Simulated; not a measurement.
**Run report: Ta$_{4}$HN, single-point calculation**

Ta$_{4}$HN (slab, 6 atoms in the cell), computed with DFT, PBEsol, plane waves, PAW, no spin polarisation.

The structure derives from an entry of the Crystallography Open Database. Figures and captions count atoms from 1; the log counts them from 0 in places.

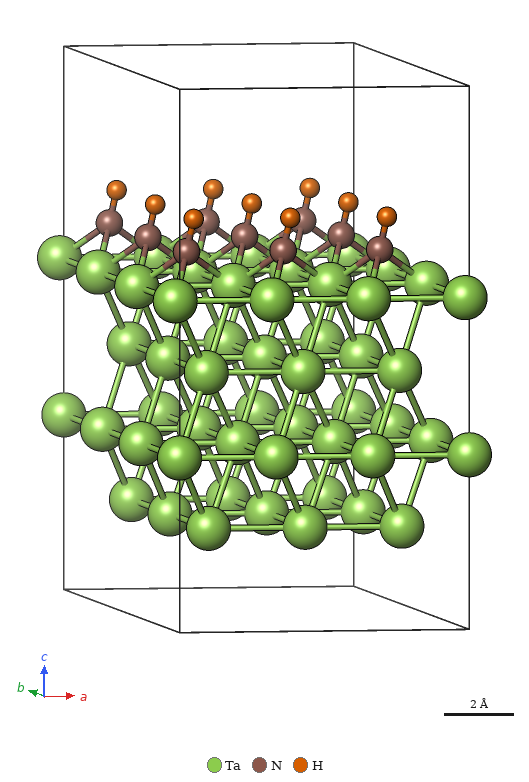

**Figure 1.** The structure as given in the input (ball-and-stick view of the 3 × 3 repeat of the cell, with the vacuum cut short, seen slightly off an axis).

### Input file
```yaml
crystal:
  lattice:
    - [2.8410132458, 0.0, 0.0]
    - [-0.9470044153, 2.6785329754, 0.0]
    - [0.0, 0.0, 26.9590328047]
  atoms:
    - { symbol: Ta, position: [0.5, 0.5, 0.3152932103] }
    - { symbol: Ta, position: [0.0, 0.0, 0.4013377512] }
    - { symbol: Ta, position: [0.4832392061, 0.5169993019, 0.4867889222] }
    - { symbol: Ta, position: [-0.0316772281, 0.0320602685, 0.5741387282] }
    - { symbol: "N", position: [0.3367919601, -0.3364301115, 0.6178808248] }
    - { symbol: H, position: [0.390290585, -0.3891816118, 0.6548391627] }
basis:
  ecutwfc: 420
kpoints:
  mp_grid: { grid: [11, 11, 1], shift: [0.5, 0.5, 0.0] }
hamiltonian:
  xc: pbesol
scf:
  occupations: { method: gaussian, width: 0.1 }
output:
  forces: true
  eigenvalues: true
efield:
  axis: 3
  dipole_correction: true
  ramp_width: 0.04
```

Machine: 2 threads of Arm Neoverse V2, 24 GiB of memory available, shared host.

Run as:
```bash
dft run input.yaml --threads 2 --pin off --max-ram 5120MiB --backend cpu --events-out ev --progress --plain --runs-dir out
```

### Output
```
Engine: dft, aarch64-unknown-linux-gnu
Pseudopotentials: kind: paw
Pseudopotential: Ta, paw, valence charge 13, recommended cutoff 420 eV (normal), Ta.paw
Pseudopotential: N, paw, valence charge 5, recommended cutoff 420 eV (normal), N.paw
Pseudopotential: H, paw, valence charge 1, recommended cutoff 420 eV (normal), H.paw
Functional definition: PBEsol
  exchange = pbesol_x
  correlation = pbesol_c
Crystal: 6 atoms, lattice volume = 205.151 Å³
Basis set: ecut = 420 eV, 4037 PW (Γ), exchange–correlation on 40×40×384 points (8 copies of the dense FFT grid, shifted against one another)
Bands: 35, of which v1, the nominal top of the filled ones, is band 29 counted from 1 (28 counted from 0)
Symmetry: 1 space group operations
Space group: P1 (ITA 1), of the structure as read, at distance tolerance 5.9e-5 Å
k-points: 61 of 121 (time reversal used)
Non-local potential: Ta, projectors of the file, l = 0: 3, l = 1: 2, l = 2: 2, l = 3: 1
Non-local potential: N, projectors of the file, l = 0: 2, l = 1: 2, l = 2: 1
Non-local potential: H, projectors of the file, l = 0: 2, l = 1: 1
PAW form: soft (Blöchl's): semilocal exchange-correlation on the pseudo side does not see the compensation charge
PAW frozen core: Ta, regenerated for the run's functional, and the local potential with it (the file was generated under x = pbe(κ = 0.804, μ = 0.2195149727645171), c = pbe(β = 0.06672455060314922))
PAW frozen core: N, regenerated for the run's functional, and the local potential with it (the file was generated under x = pbe(κ = 0.804, μ = 0.2195149727645171), c = pbe(β = 0.06672455060314922))
PAW one-centre angular grid: Ta, 590 points (default); XC on 64 Gauss nodes
PAW one-centre angular grid: N, 110 points (default); XC on 64 Gauss nodes
PAW one-centre angular grid: H, 110 points (default); XC on 64 Gauss nodes
Initial density: superposition of atomic densities (neutral atoms: chi_scale 0, normalization atom), corrected by the library's trained network
Initial wavefunctions: pseudopotential atomic-orbital guess
Functional: x = pbesol(κ = 0.804, μ = 0.12345679012345678), c = pbesol(β = 0.046)
SCF iter   1: F=—  HF=-39620.111525 eV  |F-HF|=—  |Δ(HF+E_count)|=         —  Δρ=8.17e-3  dr2=1.42e0  ethr=1.77e-3  p=0.084 e·Å  D=7.44e-2 V/Å  ΔV_dip=-2.01 eV  dr2_dipole=1.85e-1  V_vac-E_F(+/−)=3.11/5.11 eV  ⟨swp⟩=7.8  Hψ=10501  notcnv=0
efield: sawtooth ramp at fractional position 0.9651 (placed from the atoms, in the widest stretch of the axis that holds none; the zero of the levels goes with the place), width 0.0400; the density the first Hamiltonian is built on has a dipole p = 0.084 e·Å; the dipole correction subtracts the counter field D = 7.44e-2 V/Å, which shifts the + side's vacuum level by -2.01 eV against the − side's; the planar-averaged density in the ramp window peaks in size at 1.6e-5 e/Å³
preconditioner: auto → LDOS  [metal: Δε(μ)=0.010 eV  Ē_g=5.746 eV  σ=0.100 eV  W_gap=0.06  n_scr=18 (ndim 8)  ℏωp=13.2 eV  f_vac=0.554  D(μ)=5.36/eV (n_scr^D=18)  β→1.0]
SCF iter   2: F=—  HF=-39620.057245 eV  |F-HF|=—  |Δ(HF+E_count)|=   5.43e-2  Δρ=2.21e-3  dr2=6.32e-2  ethr=1.77e-3  p=0.084 e·Å  D=7.37e-2 V/Å  ΔV_dip=-1.99 eV  dr2_dipole=3.12e-2  V_vac-E_F(+/−)=2.91/4.90 eV  ⟨swp⟩=1.8  Hψ=2728  notcnv=0  defer=19
SCF iter   3: F=—  HF=-39620.055589 eV  |F-HF|=—  |Δ(HF+E_count)|=   1.66e-3  Δρ=8.92e-4  dr2=7.17e-3  ethr=1.09e-4  p=0.093 e·Å  D=8.20e-2 V/Å  ΔV_dip=-2.21 eV  dr2_dipole=2.75e-6  V_vac-E_F(+/−)=2.73/4.94 eV  ⟨swp⟩=2.2  Hψ=2826  notcnv=0  defer=43
SCF iter   4: F=—  HF=-39620.055186 eV  |F-HF|=—  |Δ(HF+E_count)|=   4.04e-4  Δρ=2.29e-4  dr2=2.71e-4  ethr=1.24e-5  p=0.092 e·Å  D=8.12e-2 V/Å  ΔV_dip=-2.19 eV  dr2_dipole=5.32e-5  V_vac-E_F(+/−)=2.72/4.91 eV  ⟨swp⟩=2.0  Hψ=2964  notcnv=0  defer=43
SCF iter   5: F=—  HF=-39620.055150 eV  |F-HF|=—  |Δ(HF+E_count)|=   3.59e-5  Δρ=6.02e-5  dr2=1.17e-5  ethr=4.67e-7  p=0.093 e·Å  D=8.18e-2 V/Å  ΔV_dip=-2.20 eV  dr2_dipole=1.15e-6  V_vac-E_F(+/−)=2.71/4.92 eV  ⟨swp⟩=3.2  Hψ=4146  notcnv=0  defer=43
SCF iter   6: F=—  HF=-39620.055341 eV  |F-HF|=—  |Δ(HF+E_count)|=   1.91e-4  Δρ=1.75e-5  dr2=1.93e-6  ethr=2.02e-8  p=0.093 e·Å  D=8.18e-2 V/Å  ΔV_dip=-2.21 eV  dr2_dipole=5.14e-7  V_vac-E_F(+/−)=2.71/4.92 eV  ⟨swp⟩=2.2  Hψ=3463  notcnv=0  defer=42
SCF iter   7: F=—  HF=-39620.055342 eV  |F-HF|=—  |Δ(HF+E_count)|=   4.98e-7  Δρ=6.10e-6  dr2=1.79e-7  ethr=3.32e-9  p=0.093 e·Å  D=8.18e-2 V/Å  ΔV_dip=-2.21 eV  dr2_dipole=3.05e-8  V_vac-E_F(+/−)=2.71/4.92 eV  ⟨swp⟩=1.6  Hψ=2423  notcnv=0  defer=42
SCF iter   8: F=-39620.055342 eV  HF=-39620.055342 eV  |F-HF|=2.00e-8  |Δ(HF+E_count)|=   9.17e-8  Δρ=1.10e-6  dr2=1.91e-9  ethr=1.72e-10  p=0.093 e·Å  D=8.18e-2 V/Å  ΔV_dip=-2.21 eV  dr2_dipole=8.66e-11  V_vac-E_F(+/−)=2.71/4.92 eV  ⟨swp⟩=13.4  Hψ=10246  notcnv=0
SCF 1 converged in 8 iterations: F = -39620.055342 eV  dr2 = 1.91e-9
  greatest PAW one-centre occupation: 1.000 electrons in one spin orbital (limit 2), on the Ta atom at site 1 (counted from 0), in its partial waves of l = 0
SCF converged after 8 iterations
Free energy (F): -39620.055342 eV
Harris-Foulkes:  -39620.055342 eV  (|F-HF|=2.00e-8)
Internal energy: -39620.028386 eV  (E = F + TS)
E sigma→0 (E₀):  -39620.041864 eV
Entropy (-TS):   -0.026956 eV (-4.493 meV/atom)
Fermi energy:    4.669527 eV
Dipole field:    D = 0.081831 V/Å  (p = 0.092774 e·Å, saw-weighted, corrected)
Work function:   Φ+ = 2.7102 eV   Φ− = 4.9163 eV
Levels:          The Fermi level and band energies are counted from a zero that moves with the ramp; work functions are not
--- Per-component energies (eV) ---
  E_band       = -1173.009378
  E_kinetic    = 1610.348159
  E_local      = -73114.386649  (includes V_loc(G=0)·N_el)
  E_nonlocal   = 118.068700
  E_hartree    = 35796.253214
  E_xc         = -935.101753
  E_vxc        = -901.118764  (∫ρ·V_xc dr)
  E_paw        = -33213.827542  (= ΣΔE_a)
  E_vpaw       = -481.257184  (= ΣTr[D̂ρ^β])
  E_aug_tail   = -0.000565  (compensation charges beyond the density's cutoff)
  E_efield     = 0.003796  (sawtooth field / dipole correction)
  E_vefield    = 2.834307  (∫n·V_field dr)
  E_ewald      = 30117.731571
  E_core_change = 0.882685  (= ΣΔE_core)
  E_smearing   = -0.026956  (= −TS)
  E_closure    = -0.000000  (closes the sum)
  Σ components = -39620.055342   (vs F -39620.055342, Δ=0.00e0)
--- Forces (eV/Å), atoms counted from 1 ---
  atom   1  Ta    -0.00008405    -0.00028413     0.53657326
  atom   2  Ta    -0.04162653     0.03086556    -0.49192283
  atom   3  Ta     0.01131764    -0.00869170    -0.05013511
  atom   4  Ta     0.00459439    -0.00221777    -0.00560284
  atom   5  N      0.02181787    -0.01518597     0.00976794
  atom   6  H      0.00398331    -0.00448660     0.00130472
  max |Σ_I F_I| component: 1.49e-5 eV/Å
--- Band table (eV; the first three rows and the last of 61) ---
  k-point 0: bands = ["-62.7550", "-62.7359", "-62.3321", "-62.2388", "-29.5966", "-29.4641", "-29.0901", "-29.0066", "-28.8958", "-28.8083", "-28.6798", "-28.5893", "-28.4546", "-28.3523", "-28.3446", "-28.2587", "-11.6202", "-3.8718", "-2.4797", "-0.9749", "0.1704", "0.6538", "2.3277", "3.0703", "3.2216", "3.8678", "4.2301", "4.6305", "4.7050", "5.1807", "5.3713", "5.4327", "6.1996", "6.8512", "7.7693"]
  k-point 1: bands = ["-62.7446", "-62.7248", "-62.3200", "-62.2313", "-29.5469", "-29.4420", "-29.2237", "-29.0914", "-28.9265", "-28.8711", "-28.7416", "-28.6889", "-28.4684", "-28.4409", "-28.3908", "-28.3060", "-11.4655", "-3.5157", "-1.9253", "-0.5660", "0.3931", "0.8477", "2.2429", "3.0505", "3.2729", "3.7620", "3.9517", "4.3592", "4.4924", "4.8412", "5.0161", "5.7300", "6.5226", "7.1785", "7.7138"]
  k-point 2: bands = ["-62.7277", "-62.7069", "-62.3005", "-62.2188", "-29.4947", "-29.4490", "-29.3949", "-29.2701", "-29.0316", "-28.9175", "-28.8463", "-28.7825", "-28.6261", "-28.5090", "-28.4033", "-28.3251", "-11.2350", "-3.0563", "-1.1025", "-0.3757", "0.5663", "1.5501", "2.1466", "3.0590", "3.4449", "3.5470", "3.8287", "4.0183", "4.2437", "4.3022", "4.6271", "6.4360", "7.1677", "7.5447", "7.8588"]
  k-point 60: bands = ["-62.6480", "-62.6224", "-62.2200", "-62.1367", "-29.9508", "-29.7382", "-29.4916", "-29.4312", "-29.3342", "-29.3089", "-29.2306", "-29.1733", "-28.9869", "-28.8192", "-28.7458", "-28.4310", "-10.5194", "-2.8047", "-1.2280", "0.3205", "0.6970", "1.0317", "1.1900", "1.4983", "2.5425", "3.6934", "4.3775", "4.8357", "5.5704", "6.3374", "6.8207", "7.5122", "7.7820", "8.1670", "10.2608"]
```

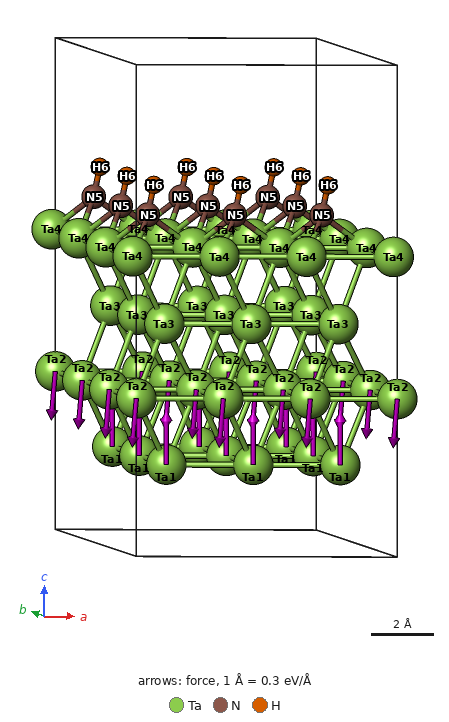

**Figure 2.** Forces on the atoms as pink arrows (ball-and-stick view of the 3 × 3 repeat of the cell, with the vacuum cut short, seen slightly off an axis; atoms are numbered from 1 in the order of the input); the smallest are left out. The largest act on Ta1 (0.54 eV/Å); Ta2 (0.49 eV/Å). The geometry is not a stationary point of this energy.

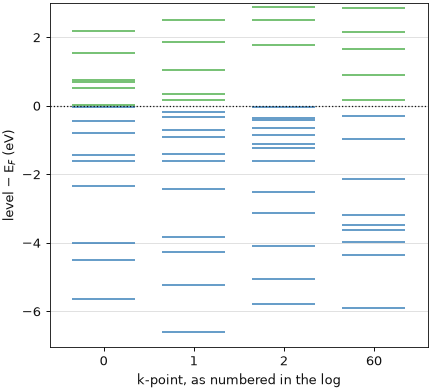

**Figure 3.** Kohn–Sham levels near the Fermi level (dotted) at the few k-points that the log prints; levels within 0.02 eV of each other stand side by side. The system is metallic on the full mesh.

### Key numbers

| quantity | value |
| --- | --- |
| outcome | converged |
| electrons treated | 58 |
| free energy | −39620.0553 eV |
| Fermi energy | 4.670 eV |
| gap on the k-point mesh | none (metallic) |
| largest force (length of the vector) | 0.537 eV/Å |
| wall time | 16 s (CPU time 32 s) |
| peak memory | 0.59 GiB |

Settings chosen away from the usual ones: kpoints.mp_grid.shift set to [0.5, 0.5, 0.0]. Spin–orbit coupling is left out, which matters for Ta.
